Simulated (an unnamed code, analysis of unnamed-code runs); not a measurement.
# O_C-V_Si (Si site 1) basal (0) in a 96-atom cell of SiC (P6_3mc), part 2 of 2

Wanted: the geometry of O_C-V_Si (Si site 1) basal at charge 0 in SiC (P6_3mc), and the states that it brings. We take a cell of 96 host atoms with 1 site emptied and 1 O put on a site of the host.

unnamed code; plane-wave PAW DFT, PBE; relaxation and single points of a defect supercell.

So far: Starting point; Relaxation, PBE.

## 3. Levels and charges at this geometry

Level of this step: plane-wave PAW DFT, PBE; single point of a neutral defect supercell on the structure relaxed with PBE (unnamed code).

This run also reports how far each state near the gap is spread, and the spin density at the nuclei.

The input, q0_M2.point/input.yaml:

```yaml
crystal:
  checkpoint: "../q0_M2.relax_smeared.run"
  host: checkpoint
basis:
  ecutwfc: 420
  xc_grid: 2
hamiltonian:
  xc: pbe
kpoints:
  mp_grid: { grid: [1, 1, 1] }
magnetization:
  spin_polarized: true
  initial_magnetization: 2
  spin_locking: { lock_magnetization: hard }
scf:
  occupations: { method: fermi_dirac, width: 0.01 }
  max_iter: 80
output:
  forces: true
  eigenvalues: true
  charged_corrections:
    epsilon: [7.02, 7.02, 7.32]
    static_epsilon: [10.34, 10.34, 11.03]
    defect_position: [0.5, 0.5, 0.49984]
  eigenstates: { localisation: true }
  populations: true
  efg: {}
  band_densities: [{ bands: [v1, v1] }, { bands: [c1, c1] }]
  write_density: true
  write_potential: true
  volumetric_format: npy
  elf: true
checkpoint:
  read: "../q0_M2.relax_smeared.run"
  write: "../q0_M2.point.run"
  compress: false
  write_wavefunctions: false
  write_every: 100000
```

Run with:

```bash
$ dft run input.yaml --threads 4 --pin off --max-ram 14131MiB --backend cpu --events-out ev --progress --plain --runs-dir out
```

Numbers of over 12 decimals in the logs are rounded to 6 here.

The program printed:

```text
[...]
Warning: the atoms were moved onto the symmetric positions of the space group found under crystal.symmetry.tolerance 1.0e-5 (fractional; [...]
Warning: checkpoint.read: the run can stay near the saved state's solution: 95 site(s) moved relative to the saved geometry (max |Δs| = 9.285e-6 fractional); [...]
crystal.checkpoint: the structure is that of <dir>, a `relax` run, at its step 6: its result, under pbe at a charge of 0 e; 95 atoms read, 0 with a starting moment; crystal.structure_sha256 for this input is
[...]
Crystal: 95 atoms, lattice volume = 1007.781 Å³
Basis set: ecut = 420 eV, 19671 PW (Γ), exchange–correlation on 144×144×144 points (8 copies of the dense FFT grid, shifted against one another)
Bands: 287, of which v1, the nominal top of the filled ones, is band 191 counted from 1 (190 counted from 0)
Symmetry: 2 space group operations
[...]
k-points: 1
[...]
Starting moments: Σ|m| = 2 μB on 95 of 95 sites; this step starts from the density that it was given
[...]
iter 1 solved again at ethr=1.25e-7 eV; its pass at ethr=3.10e-3 eV (dr2=4.79e-4 eV) is discarded
SCF iter   1: F=—  HF=-42258.911162 eV  |F-HF|=—  |Δ(HF+E_count)|=         —  Δρ=1.36e-6 (↑1.35e-6 ↓1.36e-6)  dr2=1.08e-8  dr2_m=1.40e-8  M=2.000 μB ∫|m|=2.182 μB  β_m=0.30  ethr=1.25e-7  ⟨swp⟩=7.0  Hψ=4972  notcnv=0
eigensolver tolerance schedule: the retry pair's looser diagonalisation over-reported the residual by 44155.41 of it (diagonalisation noise at an unbounded share of the residual, at the tolerance the schedule requests for it); [...]
[...]
SCF iter   2: F=—  HF=-42258.912079 eV  |F-HF|=—  |Δ(HF+E_count)|=   9.17e-4  Δρ=9.15e-7 (↑9.00e-7 ↓9.15e-7)  dr2=3.63e-9  dr2_m=6.92e-9  M=2.000 μB ∫|m|=2.182 μB  β_m=0.45  ethr=2.84e-12  ⟨swp⟩=9.5  Hψ=4359  notcnv=0
[...]
SCF iter   4: F=-42258.912079 eV  HF=-42258.912079 eV  |F-HF|=0.00e0  |Δ(HF+E_count)|=   3.50e-9  Δρ=7.28e-8 (↑7.28e-8 ↓6.76e-8)  dr2=2.33e-10  dr2_m=4.03e-12  M=2.000 μB ∫|m|=2.182 μB  ethr=1.00e-12  ⟨swp⟩=6.5  Hψ=2493  notcnv=0
SCF 1 converged in 4 iterations: F = -42258.912079 eV  dr2 = 2.33e-10
[...]
SCF converged after 4 iterations
Magnetization: 2.0000 μB (192.0000 up, 190.0000 down)
Absolute magnetization: 2.1850 μB (∫|ρ↑−ρ↓|, with the PAW one-centre terms)
[...]
Per-site moments (μB) at R_I (Å): [(0.000513553, 0.774463), (-0.000682239, 0.754505), (-0.000682239, 0.754505), [... 92 left out ...]
Free energy (F): -42258.912079 eV
[...]
Internal energy: -42258.912079 eV  (E = F + TS)
E sigma→0 (E₀):  -42258.912079 eV
Fermi energy:    10.010064 (↑ 10.431679, ↓ 9.894908) eV
[...]
--- Forces (eV/Å), atoms counted from 1 ---
  atom   1  Si    -0.00000000     0.00037012     0.00008796
  atom   2  Si    -0.00054464    -0.00048311     0.00136757
  [... 24 atoms left out ...]
  atom  27  Si    -0.00013081     0.00022398     0.00104570
  [... 2 atoms left out ...]
  atom  30  Si    -0.00024187     0.00012578    -0.00064328
  [... 14 atoms left out ...]
  atom  45  C      0.00056740     0.00004924     0.00008462
  [... 4 atoms left out ...]
  atom  50  Si     0.00013081     0.00022398     0.00104570
  [... 1 atom left out ...]
  atom  52  Si     0.00024187     0.00012578    -0.00064328
  [... 14 atoms left out ...]
  atom  67  C     -0.00056740     0.00004924     0.00008462
  [... 10 atoms left out ...]
  atom  78  Si     0.00058779    -0.00000339    -0.00006438
  atom  79  Si    -0.00058779    -0.00000339    -0.00006438
  [... 7 atoms left out ...]
  atom  87  C     -0.00000000     0.00042830     0.00052735
  [... 3 atoms left out ...]
  atom  91  O     -0.00000000     0.00072799    -0.00344139
  [... 4 atoms left out ...]
  max |Σ_I F_I| component: 1.52e-5 eV/Å
--- PAW observables at the nuclei: V_zz in 10²¹ V/m², potentials from the cell's mean, atoms counted from 1 ---
  [... 52 lines on atoms farther from the defect left out ...]
  atom  27  Si V_zz =    -2.220013   η = 0.1726   by run symmetry: allowed
            electrostatic potential = -1361.879631 V   contact ρ = 12806.794931 e/Å³   contact ρ_s (e/Å³): all electrons -0.099520, valence -0.097365
  [... 4 lines on atoms farther from the defect left out ...]
  atom  30  Si V_zz =    -1.639491   η = 0.2400   by run symmetry: allowed
[...]
atom  45  C  V_zz =    +2.131589   η = 0.2194   by run symmetry: allowed
[...]
atom  50  Si V_zz =    -2.220013   η = 0.1726   by run symmetry: allowed
[...]
atom  52  Si V_zz =    -1.639491   η = 0.2400   by run symmetry: allowed
[...]
atom  67  C  V_zz =    +2.131589   η = 0.2194   by run symmetry: allowed
[...]
atom  78  Si V_zz =    -2.241418   η = 0.2669   by run symmetry: allowed
[...]
atom  79  Si V_zz =    -2.241418   η = 0.2669   by run symmetry: allowed
[...]
atom  87  C  V_zz =    +1.963219   η = 0.0701   by run symmetry: allowed
[...]
atom  91  O  V_zz =   -11.206661   η = 0.0436   by run symmetry: allowed
[...]
--- Band table (eV) ---
[...]
--- Löwdin populations: 95 sites ---
  site symbol       q [e]    m [muB]
     0     Si      2.9348     0.0001
     1     Si      2.9244    -0.0137
  [... 24 atoms left out ...]
    26     Si      2.9287    -0.0103
  [... 2 atoms left out ...]
    29     Si      2.9469    -0.0082
  [... 14 atoms left out ...]
    44      C      4.8652     0.5547
  [... 4 atoms left out ...]
    49     Si      2.9287    -0.0103
  [... 1 atom left out ...]
    51     Si      2.9469    -0.0082
  [... 14 atoms left out ...]
    66      C      4.8652     0.5547
  [... 10 atoms left out ...]
    77     Si      2.9393    -0.0079
    78     Si      2.9393    -0.0079
  [... 7 atoms left out ...]
    86      C      4.8768     0.5196
  [... 3 atoms left out ...]
    90      O      6.6764     0.0008
  [... 4 atoms left out ...]
  spilling = 0.009986 (of n_electrons = 382.000000)
--- Band densities, each state counted as filled ---
  window                                       electrons  max residual (eV)  cut levels
  bands: [v1, v1]                    1.000000 + 1.000000             9.1e-5           0
  bands: [c1, c1]                    1.000000 + 1.000000             1.4e-4           0
```

Elapsed: 37 s, on 4 threads of Arm Neoverse V1, shared host; peak memory 1.8 GiB.

From eigenstates.tsv, first k-point; energies on the run's zero. The participation number counts the atoms that a state is spread over, of 95; bands count from 0.

```tsv
spin	band	energy (eV)	occupation	participation	largest share on	share
down	184	8.488	1.00	40.0	C14	0.04
down	185	8.523	1.00	55.7	C87	0.04
down	186	8.972	1.00	65.0	C20	0.03
down	187	9.046	1.00	59.2	C93	0.03
down	188	9.065	1.00	56.7	C87	0.04
down	189	9.342	1.00	14.2	C87	0.15
down	190	10.452	0.00	5.6	C45	0.29
down	191	10.460	0.00	5.8	C87	0.38
down	192	11.299	0.00	59.0	Si76	0.06
down	193	11.403	0.00	64.1	Si73	0.04
down	194	11.406	0.00	72.5	Si28	0.02
up	186	8.679	1.00	26.9	C87	0.10
up	187	8.911	1.00	58.9	C87	0.05
up	188	9.001	1.00	54.5	C47	0.03
up	189	9.111	1.00	67.7	C87	0.02
up	190	9.544	1.00	6.7	C45	0.26
up	191	9.571	1.00	6.7	C87	0.35
up	192	11.291	0.00	59.8	Si76	0.06
up	193	11.393	0.00	66.3	Si73	0.03
up	194	11.401	0.00	72.1	Si28	0.02
up	195	11.529	0.00	85.3	Si31	0.02
up	196	11.630	0.00	70.6	Si33	0.03
```

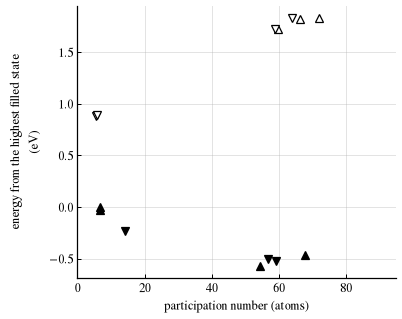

States next to the filling edge at the first k-point: energy against spread. Filled marks are occupied, open marks empty; triangles up and down are the spins.

Under PBE at the zone centre alone, the highest filled state is spin up, spread over 7 of 95 atoms, and the lowest empty one, 0.88 eV above it, is spin down, spread over 6 of 95 atoms.

Valence electrons by atom (Löwdin), nearest atoms first, with the excess over far atoms of the same element, which can also hold differences between inequivalent host sites (the log counts sites from 0):

```tsv
atom	distance from the centre (Å)	electrons	excess
C87	2.06	4.877	-0.100
C45	2.08	4.865	-0.111
C67	2.08	4.865	-0.111
O91	2.20	6.676	-
Si78	3.07	2.939	-0.006
Si79	3.07	2.939	-0.006
Si27	3.08	2.929	-0.016
Si50	3.08	2.929	-0.016
```

The largest moments in the atoms' spheres: C45 0.29, C67 0.29, C87 0.27, C68 0.03, C44 0.03, C24 0.02 μB.

Contact couplings A = (2/3) μ0 ge μB gN μN ρs / (2S h), for each element's most abundant magnetic isotope:

```tsv
atom	isotope	distance from the centre (Å)	contact spin density (e/Å³)	A (MHz)
C87	13C	2.06	0.589	49.1
C45	13C	2.08	0.533	44.4
C67	13C	2.08	0.533	44.4
Si2	29Si	3.09	-0.155	10.2
Si3	29Si	3.09	-0.155	10.2
Si9	29Si	3.10	-0.148	9.7
C93	13C	4.80	0.108	9.0
C94	13C	4.80	0.108	9.0
Si30	29Si	3.08	-0.128	8.4
Si52	29Si	3.08	-0.128	8.4
```

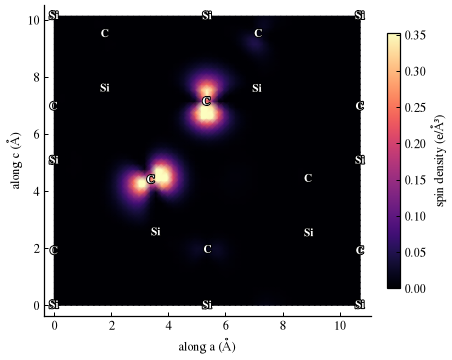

Spin density in the ac plane at fractional y = 0.500, through the centre, with atoms of Si and C within 0.45 Å of it.

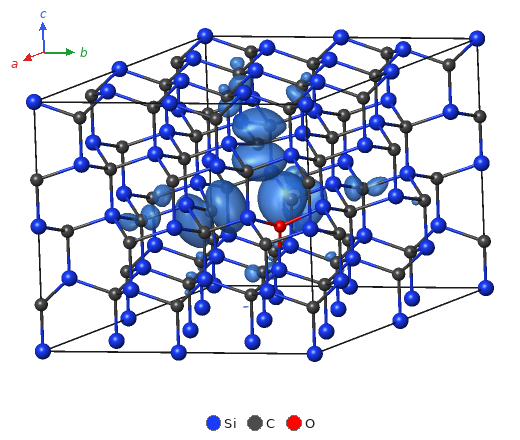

Surface of spin density = 0.015 e/Å³, which holds about 70 % of the integral of its size.

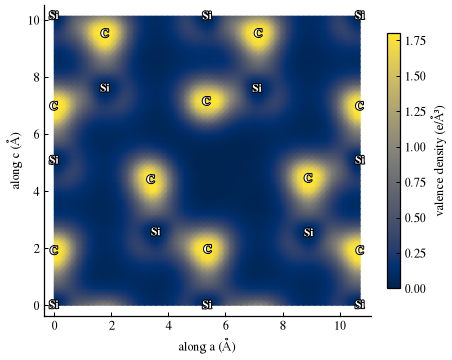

Valence density in the ac plane at fractional y = 0.500, through the centre, with atoms of Si and C within 0.45 Å of it. It is the smooth field of the valence electrons, not physical close to the nuclei.

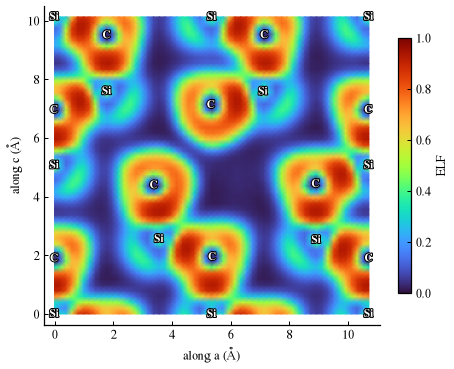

ELF in the ac plane at fractional y = 0.500, through the centre, with atoms of Si and C within 0.45 Å of it. It is the smooth field of the valence electrons, not physical close to the nuclei.

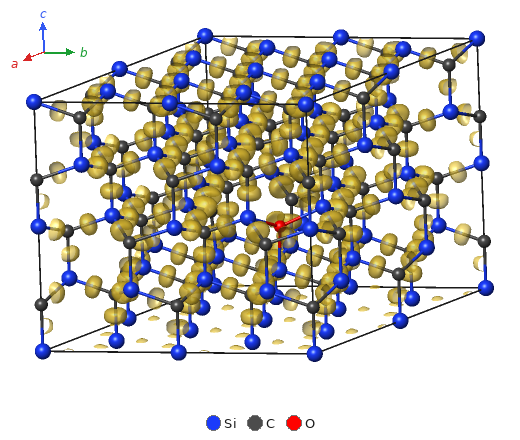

Surface of ELF = 0.85.

From the caveats of place-levels on the PBE run of this state at the zone centre alone, each cut to its opening words:

- charge 0 (2 μB): its only k-point is the zone centre, where a defect's energies can be off by tenths of an eV or more
- charge 0 (2 μB): the far atoms show a dipole or second moment of the defect's charge, for which the correction takes or leaves out 0.054 eV: further moments aren't read, and [...]
- charge 0 (2 μB): flagged: stability check not made

## 4. What came out

```yaml
charge: 0
total_moment: 2.00 μB, locked in the input
energy_gained_in_the_first_finished_relaxation_of_this_state_as_set_up: 4.01 eV, from the randomly displaced start
largest_displacement_from_the_ideal_sites: 0.31 Å
atoms_nearest_to_the_centre: C 2.06, C 2.08, C 2.08, O 2.20, Si 3.07, Si 3.07, Si 3.08, Si 3.08, Si 3.08, Si 3.08, Si 3.09, Si 3.09, Si 3.10, C 3.12 Å
highest_filled_state_at_the_first_k_point: spin up, spread over 7 of 95 atoms
lowest_empty_state_at_the_first_k_point: 0.88 eV above it, spin down, spread over 6 of 95 atoms
largest_contact_hyperfine_coupling: 49 MHz (13C, C87)
```

At charge 0 the cell relaxes by 4.01 eV from its start (a figure that depends in part on that start) in its first finished relaxation; after the last one (PBE) atoms stand up to 0.31 Å from the ideal sites; at the first k-point the highest filled state is spread over 7 of 95 atoms and the lowest empty one lies 0.88 eV above it. place-levels (PBE) holds charge 0 at 2 μB, and puts (0/−1) at 1.51 eV above the valence top, with a gap of 2.22 eV. The energy fell by 4.011 eV from the randomly displaced start; against the sites as typed, O91 ends farthest off, by 0.31 Å. Limits: sampling at the zone centre alone can move energies of charged and open-shell states by tenths of an eV or more in cells of this size; PBE makes the gap too small and tends to spread out bound carriers.

[Logs are printed without paths, hosts, clocks, repeated set-up lines and the standing remarks that a program may print on its own settings, such as how far it seeks lower states.]

[Hosts, paths, dates, database ids (printed as entryN), source tags and the programs' standing remarks are cut or masked in the printed files.]

[A defect's name tells the site on which it was built; relaxed atoms can leave that site.]

[For some hosts the program warned that the k-mesh of the response run may be too coarse for force constants and the static dielectric constant; such warnings are not shown here.]
